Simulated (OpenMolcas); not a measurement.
# Run report: Cu³⁺, multiconfigurational calculation

System: Cu³⁺, among 4 point charges of −1.5 e at 2 Å, square (D4h), whose field is part of the energies.
Method: state-averaged SS-CASPT2, IPEA shift 0.25, imaginary shift 0.1 hartree, closed shells 3s 3p correlated, active space 8 electrons in the shell 3d, basis ANO-RCC-VDZP, DKH2 scalar Hamiltonian, spin-orbit coupling by RASSI with atomic mean-field integrals (OpenMolcas).

Key numbers:

- outcome: converged
- energy of the lowest spin-free term: −1656.10830 hartree
- energy of the lowest spin-orbit level: −1656.11467 hartree
- CASPT2 correlation energy: −0.4195 hartree
- largest spread among components of a term: 0.0 cm⁻¹
- lowest reference weight: 0.943
- hardware: 1 CPU thread, shared host
- wall time: 1.4 s

Notes:

To bear in mind: point charges lack covalency, field too small at true ligand charges.

Input file:
```
&GATEWAY
Coord
1

Cu 0.0 0.0 0.0
Basis=ANO-RCC-VDZP
Group=XYZ
NoMove
AngMom=0.0 0.0 0.0
AMFI
XField
2 Angstrom 0
2.000000 0.000000 0.000000 -1.500000
0.000000 2.000000 0.000000 -1.500000
&SEWARD
&RASSCF
FileOrb=start.orb
Symmetry=1
Spin=3
nActEl=8 0 0
Inactive=3 6
Ras2=5 0
CIRoot=10 10 1
SDav=10
CIMx=300
Iter=120 100
PrWF=0.3
OrbListing=Nothing
MaxOrb=0
>>> COPY $Project.JobIph JOB001
&RASSCF
FileOrb=start.orb
Symmetry=1
Spin=1
nActEl=8 0 0
Inactive=3 6
Ras2=5 0
CIRoot=15 15 1
SDav=15
CIMx=300
Iter=120 100
PrWF=0.3
OrbListing=Nothing
MaxOrb=0
>>> COPY $Project.JobIph JOB002
&RASSI
NrOfJobIphs=2 10 15
1 2 3 4 5 6 7 8 9 10
1 2 3 4 5 6 7 8 9 10 11 12 13 14 15
IphNames
JOB001
JOB002
EJob
SpinOrbit
DIPRint=1.0
SOCoupling=1000.0
Subsets=2
Property=9
'ANGMOM' 1 'ANGMOM' 2 'ANGMOM' 3 'MLTPL  1' 1 'MLTPL  1' 2 'MLTPL  1' 3
'AMFI' 1 'AMFI' 2 'AMFI' 3
SOProperty=3
'ANGMOM' 1 'ANGMOM' 2 'ANGMOM' 3
>>> COPY JOB001 $Project.JobIph
&CASPT2
Multistate=10 1 2 3 4 5 6 7 8 9 10
NoMult
Frozen=2 3
IPEA=0.25
Imaginary=0.1
MaxIter=60
WThr=0.0 0.3 0.05
PrWF=0.5
NoMix
>>> COPY JOB002 $Project.JobIph
&CASPT2
Multistate=15 1 2 3 4 5 6 7 8 9 10 11 12 13 14 15
NoMult
Frozen=2 3
IPEA=0.25
Imaginary=0.1
MaxIter=60
WThr=0.0 0.3 0.05
PrWF=0.5
NoMix
```

The file start.orb holds starting orbitals from an earlier step. A driver script formed the levels outside the program, from RASSI's spin-orbit matrix and the CASPT2 energies (for multi-state variants, the effective Hamiltonian), averaged over the components of each term or state. The log and the time are those of the CASPT2 step.

Output (extracts):
```
--- CASPT2 ---
Orbital specifications:
      -----------------------

      Symmetry species                           1   2
                                                ag  au
      Frozen orbitals                            2   3
      Inactive orbitals                          1   3
      Active orbitals                            5   0
      Secondary orbitals                         7  13
      Deleted orbitals                           0   0
      Number of basis functions                 15  19
Type of calculation                        SS-CASPT2
      Fock operator                              state-specific
      IPEA shift                                 0.25
      Real shift                                 0.00
      Imaginary shift                            0.10
      The input orbitals will be transformed to quasi-canonical
Reference energy:       -1655.6888078575
      E2 (Non-variational):      -0.4194157992
      Shift correction:          -0.0000805056
      E2 (Variational):          -0.4194963048
      Total energy:           -1656.1083041623
      Residual norm:              0.0000000871
      Reference weight:           0.94934
      Contributions to the CASPT2 correlation energy
      Active & Virtual Only:         -0.2038537875
      One Inactive Excited:          -0.1663357516
      Two Inactive Excited:          -0.0492262600
Reference energy:       -1655.6888078575
      E2 (Non-variational):      -0.4194157988
      Shift correction:          -0.0000805056
      E2 (Variational):          -0.4194963045
      Total energy:           -1656.1083041620
      Residual norm:              0.0000000871
      Reference weight:           0.94934
      Contributions to the CASPT2 correlation energy
      Active & Virtual Only:         -0.2038537871
      One Inactive Excited:          -0.1663357516
      Two Inactive Excited:          -0.0492262602
::    CASPT2 Root  1     Total energy:  -1656.10830416
::    CASPT2 Root  2     Total energy:  -1656.10830416
::    CASPT2 Root  3     Total energy:  -1656.10077782
::    CASPT2 Root  4     Total energy:  -1656.09774671
::    CASPT2 Root  5     Total energy:  -1656.09016165
::    CASPT2 Root  6     Total energy:  -1656.09416203
::    CASPT2 Root  7     Total energy:  -1656.09416203
::    CASPT2 Root  8     Total energy:  -1656.02691284
::    CASPT2 Root  9     Total energy:  -1655.99097297
::    CASPT2 Root 10     Total energy:  -1655.99097297
--- CASPT2 ---
Orbital specifications:
      -----------------------

      Symmetry species                           1   2
                                                ag  au
      Frozen orbitals                            2   3
      Inactive orbitals                          1   3
      Active orbitals                            5   0
      Secondary orbitals                         7  13
      Deleted orbitals                           0   0
      Number of basis functions                 15  19
Type of calculation                        SS-CASPT2
      Fock operator                              state-specific
      IPEA shift                                 0.25
      Real shift                                 0.00
      Imaginary shift                            0.10
      The input orbitals will be transformed to quasi-canonical
Reference energy:       -1655.6116027752
      E2 (Non-variational):      -0.4325209244
      Shift correction:          -0.0000839758
      E2 (Variational):          -0.4326049003
      Total energy:           -1656.0442076755
      Residual norm:              0.0000000442
      Reference weight:           0.94741
      Contributions to the CASPT2 correlation energy
      Active & Virtual Only:         -0.2087403559
      One Inactive Excited:          -0.1670568797
      Two Inactive Excited:          -0.0567236889
Reference energy:       -1655.6021742374
      E2 (Non-variational):      -0.4330207044
      Shift correction:          -0.0000841804
      E2 (Variational):          -0.4331048848
      Total energy:           -1656.0352791222
      Residual norm:              0.0000000450
      Reference weight:           0.94721
      Contributions to the CASPT2 correlation energy
      Active & Virtual Only:         -0.2082507017
      One Inactive Excited:          -0.1677318079
      Two Inactive Excited:          -0.0570381948
::    CASPT2 Root  1     Total energy:  -1656.04420768
::    CASPT2 Root  2     Total energy:  -1656.03527912
::    CASPT2 Root  3     Total energy:  -1656.03527912
::    CASPT2 Root  4     Total energy:  -1656.02361247
::    CASPT2 Root  5     Total energy:  -1656.01695838
::    CASPT2 Root  6     Total energy:  -1656.01017879
::    CASPT2 Root  7     Total energy:  -1656.00715472
::    CASPT2 Root  8     Total energy:  -1655.98545068
::    CASPT2 Root  9     Total energy:  -1655.98545068
::    CASPT2 Root 10     Total energy:  -1655.96389792
::    CASPT2 Root 11     Total energy:  -1655.96223222
::    CASPT2 Root 12     Total energy:  -1655.94966777
::    CASPT2 Root 13     Total energy:  -1655.94966777
::    CASPT2 Root 14     Total energy:  -1655.94663021
::    CASPT2 Root 15     Total energy:  -1655.81637152
```

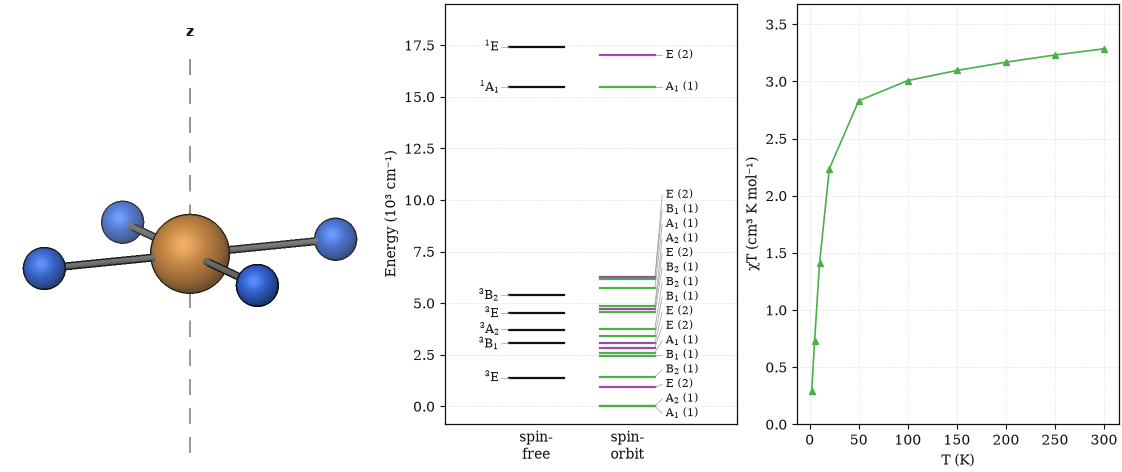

Figure 1. Cu³⁺ (3d⁸) among 4 point charges of −1.5 e at 2 Å, arranged as: square (D4h), with its levels and susceptibility. Labels give the representation in O, Td, D4 or D3 as the site allows (double group for half-integer spin) where it could be assigned and, in brackets, the degeneracy; spin-free states, where drawn, share the zero of the spin-orbit levels. Powder susceptibility by Van Vleck's formula. The ground level is A₁, non-degenerate, 100 % from states of spin multiplicity 3. The next level lies at 28 cm⁻¹ (A₂). The lowest spin-free state is ³E, from the free-ion F term; of the same spin there follow at 1,650 cm⁻¹ (³B₁), 2,320 cm⁻¹ (³A₂) and 3,100 cm⁻¹ (³E) above it. χT is 0.291 cm³ K mol⁻¹ at 2 K and 3.29 at 300 K, an effective moment of 5.13 μB.
